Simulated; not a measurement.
# CHSi+ (singlet): one geometry, many settings

Aim: run CHSi+ (singlet) at one geometry under a spread of methods and options, and see what each costs and gives.

The runs use an electronic-structure code, Gaussian basis; the settings change from run to run.

16 further runs of the same task are left out: 7 that didn't finish, 9 set aside as unsound or not needed.

## 1. What is computed

The geometry is a PBE0/def2-TZVP stationary point (not a proven minimum) of the parent state, kept for this charge and spin.

3 atoms, charge 1, spin multiplicity 1.

Atoms are counted from 1 here; the program's logs count them from 0.

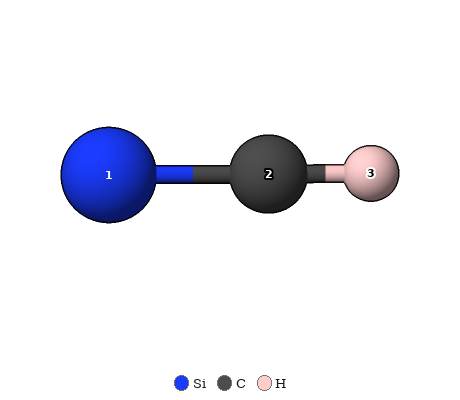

The structure; silicon blue, carbon dark grey, hydrogen pink; atoms are numbered from 1 in the order of the file.

## 2. CISD/6-31G

Input file in.yaml:

```yaml
crystal:
  periodic: [false, false, false]
  atoms:
    - {symbol: Si, position_ang: [0.000000, 0.000000, 1.481442]}
    - {symbol: C, position_ang: [0.000000, 0.000000, -0.201009]}
    - {symbol: H, position_ang: [0.000000, 0.000000, -1.280432]}
basis:
  gaussian: {orbitals: 6-31G}
total_charge: 1
correlation: {active_space: {ras: {orbitals: [10, 0, 14], electrons: 20, max_holes: 2, max_particles: 2}, fixed_orbitals: true}}
```

On the command line:

```bash
$ dft run in.yaml --threads 1 --pin off --events-out ev --progress --plain --max-ram 2393MiB
```

The log of the run:

```text
Functional definition: HF
  name "HF"
  cite "Fock, Z. Phys. 61, 126 (1930) doi:10.1007/BF01340294"
  parent pbe
  exchange = exact_x
  correlation = 0
299 factors; integrals over basis functions are off by at most 2.4e-4 eV
mean field evaluation 1: about -8876.2715 eV, gradient 5.9e1 eV
mean field evaluation 2: about -8876.2741 eV, gradient 5.9e1 eV
mean field evaluation 4: about -8888.4046 eV, gradient 6.0e0 eV
mean field evaluation 8: about -8888.7297 eV, gradient 9.3e-2 eV
mean field evaluation 16: about -8888.7307 eV, gradient 1.5e-4 eV
mean field evaluation 32: about -8876.2715 eV, gradient 5.9e1 eV
mean field evaluation 64: about -8891.4737 eV, gradient 2.1e1 eV
mean field evaluation 96: about -8883.3374 eV, gradient 1.0e1 eV
mean field -8894.05747110 eV, -326.8505834541 hartree, gradient 2.0e-6 eV, S^2 0.000000; 7 other end points of the search recorded, 0 dependent functions left out
reference -8894.05747110 eV, -326.8505834541 hartree; 10, 10 occupied and 14, 14 virtual orbitals, 299 factors
state -8897.29233489 eV, -326.9694625058 hartree
Total energy: -8897.29233489 eV, -326.9694625058 hartree
```

Wall time 1.1 s (1 thread of Arm Neoverse V2, shared host).

From the report: 8,519 determinants.

## 3. CCSD(T) on RHF/6-31G

Input file in.yaml:

```yaml
crystal:
  periodic: [false, false, false]
  atoms:
    - {symbol: Si, position_ang: [0.000000, 0.000000, 1.481442]}
    - {symbol: C, position_ang: [0.000000, 0.000000, -0.201009]}
    - {symbol: H, position_ang: [0.000000, 0.000000, -1.280432]}
basis:
  gaussian: {orbitals: 6-31G, fitting: {mean_field: def2-universal-jkfit}}
total_charge: 1
magnetization: {spin_polarized: false}
correlation: {method: ccsd_t, electrons: all}
```

Same command.

The log of the run, shortened:

```text
Functional definition: HF
  name "HF"
  cite "Fock, Z. Phys. 61, 126 (1930) doi:10.1007/BF01340294"
  parent pbe
[...]
221 factors; integrals over basis functions are off by at most 3.1e-2 eV
[...]
mean field -8894.05752352 eV, -326.8505853807 hartree, gradient 4.7e-7 eV, S^2 0.000000; 8 other end points of the search recorded, 0 dependent functions left out; unrestricted orbitals would lower it
[...]
determinant -8894.05752352 eV, -326.8505853807 hartree, with singles and doubles -8897.51117734 eV, -326.9775048174 hartree
determinant -8888.73003894 eV, -326.6548039334 hartree, with singles and doubles -8895.08321128 eV, -326.8882787107 hartree
unrestricted determinant -8895.19822252 eV, -326.8925052957 hartree, S^2 1.0000
reference -8894.05752352 eV, -326.8505853807 hartree; 10, 10 occupied and 14, 14 virtual orbitals, 221 factors
second order -2.69824617 eV of doubles, -0.00000000 eV of singles
cycle   1  -3.45400052 eV  change   -3.5e-4 eV  update   5.7e-3
[...]
cycle  10  -3.46898675 eV  change    4.1e-6 eV  update   4.8e-6
perturbative correction -0.12002388 eV, -0.0044107963 hartree
Total energy: -8897.64653415 eV, -326.9824790886 hartree
```

Run time: 0.54 s. Hardware: 1 thread of Arm Neoverse V2, shared host.

From the report: correlation -3.5890 eV; T1 0.013; largest double amplitude 0.18.

## 4. CASCI(8,6)/def2-SVP

Input file in.yaml:

```yaml
crystal:
  periodic: [false, false, false]
  atoms:
    - {symbol: Si, position_ang: [0.000000, 0.000000, 1.481442]}
    - {symbol: C, position_ang: [0.000000, 0.000000, -0.201009]}
    - {symbol: H, position_ang: [0.000000, 0.000000, -1.280432]}
basis:
  gaussian: {orbitals: def2-SVP}
total_charge: 1
correlation: {active_space: {window: {electrons: 8, orbitals: 6}, fixed_orbitals: true}}
```

The command is unchanged.

The log of the run:

```text
Functional definition: HF
  name "HF"
  cite "Fock, Z. Phys. 61, 126 (1930) doi:10.1007/BF01340294"
  parent pbe
  exchange = exact_x
  correlation = 0
365 factors; integrals over basis functions are off by at most 7.0e-4 eV
mean field evaluation 1: about -8873.7490 eV, gradient 6.1e1 eV
mean field evaluation 2: about -8873.7506 eV, gradient 6.1e1 eV
mean field evaluation 4: about -8886.3194 eV, gradient 6.3e0 eV
mean field evaluation 8: about -8886.5968 eV, gradient 2.2e-1 eV
mean field evaluation 16: about -8886.5982 eV, gradient 1.9e-4 eV
mean field evaluation 32: about -8892.2622 eV, gradient 9.5e-7 eV
mean field evaluation 64: about -8886.5984 eV, gradient 2.8e-2 eV
mean field evaluation 96: about -8886.5982 eV, gradient 2.0e-3 eV
mean field -8892.26216882 eV, -326.7846073124 hartree, gradient 7.3e-7 eV, S^2 0.000000; 7 other end points of the search recorded, 0 dependent functions left out
reference -8892.26216882 eV, -326.7846073124 hartree; 10, 10 occupied and 27, 27 virtual orbitals, 365 factors
state -8892.77650279 eV, -326.8035087372 hartree
Total energy: -8892.77650279 eV, -326.8035087372 hartree
```

Wall time 0.36 s (1 thread of Arm Neoverse V2, shared host).

From the report: 65 determinants; active occupations 2.00, 2.00, 1.97, 1.96, 0.04, 0.04.

## 5. CISD/6-31G

Input file in.yaml:

```yaml
crystal:
  periodic: [false, false, false]
  atoms:
    - {symbol: Si, position_ang: [0.000000, 0.000000, 1.481442]}
    - {symbol: C, position_ang: [0.000000, 0.000000, -0.201009]}
    - {symbol: H, position_ang: [0.000000, 0.000000, -1.280432]}
basis:
  gaussian: {orbitals: 6-31G, fitting: {mean_field: def2-universal-jkfit}}
total_charge: 1
correlation: {active_space: {ras: {orbitals: [10, 0, 14], electrons: 20, max_holes: 2, max_particles: 2}, fixed_orbitals: true}}
scf: {lower_state_search: light}
output: {forces: true}
```

Same command.

The log of the run, shortened:

```text
Functional definition: HF
  name "HF"
  cite "Fock, Z. Phys. 61, 126 (1930) doi:10.1007/BF01340294"
  parent pbe
[...]
221 factors; integrals over basis functions are off by at most 3.1e-2 eV
[...]
mean field -8894.05752352 eV, -326.8505853807 hartree, gradient 4.7e-7 eV, S^2 0.000000; 8 other end points of the search recorded, 0 dependent functions left out
reference -8894.05752352 eV, -326.8505853807 hartree; 10, 10 occupied and 14, 14 virtual orbitals, 221 factors
state -8897.29227803 eV, -326.9694604162 hartree
[...]
Total energy: -8897.29227803 eV, -326.9694604162 hartree
Atom 0 at     0.000000     0.000000     1.481442 Å, force     0.000000     0.000000     6.234259 eV/Å
Atom 1 at     0.000000     0.000000    -0.201009 Å, force    -0.000000    -0.000000    -5.831819 eV/Å
Atom 2 at     0.000000     0.000000    -1.280432 Å, force    -0.000000     0.000000    -0.402440 eV/Å
Dipole moment:     0.000000     0.000000    -0.285349 e Å
```

It took 1.2 s on 1 thread of Arm Neoverse V2, shared host.

From the report: 8,519 determinants.

## 6. CCSD(T) on RHF/cc-pVDZ

Input file in.yaml:

```yaml
crystal:
  periodic: [false, false, false]
  atoms:
    - {symbol: Si, position_ang: [0.000000, 0.000000, 1.481442]}
    - {symbol: C, position_ang: [0.000000, 0.000000, -0.201009]}
    - {symbol: H, position_ang: [0.000000, 0.000000, -1.280432]}
basis:
  gaussian: {orbitals: cc-pVDZ}
total_charge: 1
magnetization: {spin_polarized: false}
hamiltonian: {pseudopotentials: {relativity: scalar}}
correlation: {method: ccsd_t, electrons: outside_noble_gas, diis_vectors: 2}
scf: {omitted_lower_state_checks: [cluster_reference]}
output: {forces: true}
```

Launched as before.

The log of the run, shortened:

```text
Functional definition: HF
  name "HF"
  cite "Fock, Z. Phys. 61, 126 (1930) doi:10.1007/BF01340294"
  parent pbe
[...]
362 factors; integrals over basis functions are off by at most 9.4e-4 eV
[...]
mean field -8910.92977308 eV, -327.4706291155 hartree, gradient 1.0e-6 eV, S^2 0.000000; 7 other end points of the search recorded, 0 dependent functions left out; unrestricted orbitals would lower it
6 core orbitals not correlated: weight in the atoms' cores, before any rotation towards them, 1.000 or more for the frozen orbitals, at most 0.000 for the correlated occupied ones
reference -8910.92977308 eV, -327.4706291155 hartree; 4, 4 occupied and 27, 27 virtual orbitals, 362 factors
second order -4.13832988 eV of doubles, -0.00000000 eV of singles
cycle   1  -4.81555427 eV  change   -6.8e-1 eV  update   7.7e-2
[...]
cycle  27  -5.19992084 eV  change    1.2e-7 eV  update   2.1e-6
perturbative correction -0.19372937 eV, -0.0071194232 hartree
[...]
Total energy: -8916.32342329 eV, -327.6688421049 hartree
Relativity: scalar
Atom 0 at     0.000000     0.000000     1.481442 Å, force    -0.000000     0.000000     4.899742 eV/Å
Atom 1 at     0.000000     0.000000    -0.201009 Å, force    -0.000000     0.000000    -4.105111 eV/Å
Atom 2 at     0.000000     0.000000    -1.280432 Å, force    -0.000000    -0.000000    -0.794632 eV/Å
Dipole moment:     0.000000    -0.000000    -0.260532 e Å
Checks for a lower state left out: cluster_reference
```

Run time: 0.9 s. Hardware: 1 thread of Arm Neoverse V2, shared host.

From the report: correlation -5.3937 eV; T1 0.017; largest double amplitude 0.17.

## 7. BCCD/def2-SVP

Input file in.yaml:

```yaml
crystal:
  periodic: [false, false, false]
  atoms:
    - {symbol: Si, position_ang: [0.000000, 0.000000, 1.481442]}
    - {symbol: C, position_ang: [0.000000, 0.000000, -0.201009]}
    - {symbol: H, position_ang: [0.000000, 0.000000, -1.280432]}
basis:
  gaussian: {orbitals: def2-SVP}
total_charge: 1
magnetization: {spin_polarized: true, initial_magnetization: 0}
hamiltonian: {xc: {name: PBE}}
correlation: {method: bccd, electrons: valence}
scf: {lower_state_search: off}
```

The command is unchanged.

The log of the run, shortened:

```text
Functional definition: PBE
  name "PBE"
  cite "Perdew, Burke & Ernzerhof, Phys. Rev. Lett. 77, 3865 (1996) doi:10.1103/PhysRevLett.77.3865"
  parent pbe
[...]
365 factors; integrals over basis functions are off by at most 7.0e-4 eV
[...]
mean field -8907.33303564 eV, -327.3384514525 hartree, gradient 2.2e-6 eV, S^2 0.000000; 0 other end points of the search recorded, 0 dependent functions left out
6 core orbitals not correlated: weight in the atoms' cores, before any rotation towards them, 1.000 or more for the frozen orbitals, at most 0.000 for the correlated occupied ones
reference -8891.90393494 eV, -326.7714424602 hartree; 4, 4 occupied and 27, 27 virtual orbitals, 365 factors
second order -4.37109647 eV of doubles, -0.20276011 eV of singles
cycle   1  -5.09429822 eV  change   -5.2e-1 eV  update   7.1e-2
[...]
cycle  15  -5.42987369 eV  change    4.3e-7 eV  update   1.3e-6
Total energy: -8897.33380863 eV, -326.9709866376 hartree
Checks for a lower state left out: stability, starts, cluster_reference, orbital_swaps, neighbouring_geometries, increment
```

Run time: 0.96 s. Hardware: 1 thread of Arm Neoverse V2, shared host.

From the report: ⟨S²⟩ of the determinant 0.000 (pure singlet: 0.00); correlation -5.4299 eV; largest double amplitude 0.16.

## 8. All runs side by side

| level | correlated | functions | energy (eV) | time |
| --- | --- | --- | --- | --- |
| CISD/6-31G | all | 24 | -8897.2923 | 1.1 s |
| CCSD(T) on RHF/6-31G | all | 24 | -8897.6465 | 0.54 s |
| CASCI(8,6)/def2-SVP |  | 37 | -8892.7765 | 0.36 s |
| CISD/6-31G | all | 24 | -8897.2923 | 1.2 s |
| CCSD(T) on RHF/cc-pVDZ (relativity set) | outside noble gas | 37 | -8916.3234 | 0.9 s |
| BCCD/def2-SVP (on PBE orbitals) | valence | 37 | -8897.3338 | 0.96 s |

## 9. What came out

| quantity | value |
| --- | --- |
| runs | 6 |
| quickest | CASCI(8,6)/def2-SVP, 0.36 s |
| slowest | CISD/6-31G, 1.2 s |

What this shows: Total energies in different bases, with other cores or another treatment of relativity can't be set against each other. CISD/6-31G took 3 times as long as CASCI(8,6)/def2-SVP; the jobs differ in more than the method.
